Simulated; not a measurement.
In doubt: one-shot GW on d or f shells is unsure, so the values of those runs are not to be relied on.

Cs2TlCoF6 (Fm-3m), computed twice by G0W0.

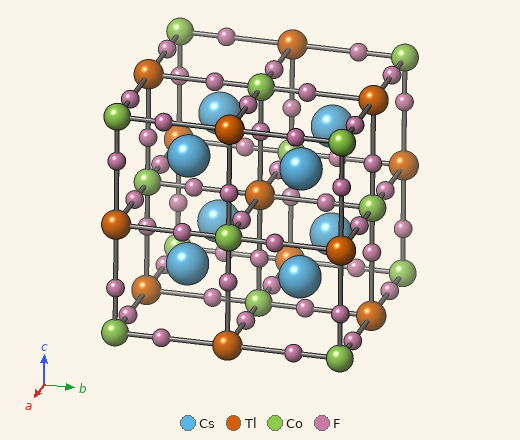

The structure (caesium blue, thallium orange, cobalt green, fluorine pink). Some periodic images of atoms are drawn too.

```
Cs Tl Co F
1.0
     0.00000    4.59134    4.59134
     4.59134    0.00000    4.59134
     4.59134    4.59134    0.00000
Cs Tl Co F
2 1 1 6
Direct
  0.25000 0.25000 0.25000
  0.75000 0.75000 0.75000
  0.50000 0.50000 0.50000
  0.00000 0.00000 0.00000
  0.20609 0.20609 0.79391
  0.20609 0.79391 0.79391
  0.79391 0.79391 0.20609
  0.20609 0.79391 0.20609
  0.79391 0.20609 0.79391
  0.79391 0.20609 0.20609
```

The cell and positions are those that the Materials Project relaxed with its own functionals (PBE, PBE+U or r2SCAN), kept fixed. Spin-orbit coupling is left out unless a run names it.

The first (start PBE, 4×4×4 mesh, 174 empty bands, screening to 54 eV, PAW set soft_1 files; 1 × NVIDIA H100 80GB HBM3 (shared by 6 runs) with 2 threads of AMD EPYC 7R13 (Zen 3), shared host) gave, on its mesh: starting gap 1.33 eV, G0W0 gap 4.51 eV, RPA ε∞ (mean) 3.08, 11 s.

The second gave: starting gap 1.33 eV, G0W0 gap 3.75 eV, RPA ε∞ (mean) 3.08, 20 s.

**Question.** What was changed in the input? Choose among start, files, mesh, bands and cutoff, frequency model or another key.

Changed: empty bands from 174 to 493 and screening cutoff (eV) from 54 to 108. The starting gap stayed, which rules out the functional and points to the GW step. Other changes could give like numbers; this is the one that was made.

Limits: not at the basis limit; no spin polarisation; d states lean on the start; no spin-orbit coupling.

[Paths, hosts, dates, memory and timing lines, banners, echoed tables and standing remarks are left out of the program output.]

[Logs are printed without paths, hosts, clocks, repeated set-up lines and the standing remarks that a program may print on its own settings, such as how far it seeks lower states.]

[Runs of the session that timed out or met a known fault of the program may be left out.]

[Cells called generated may have been cut or substituted from an entry of the Crystallography Open Database or the Materials Project.]

[Hosts, paths, dates, database ids (printed as entryN), source tags and the programs' standing remarks are cut or masked in the printed files.]
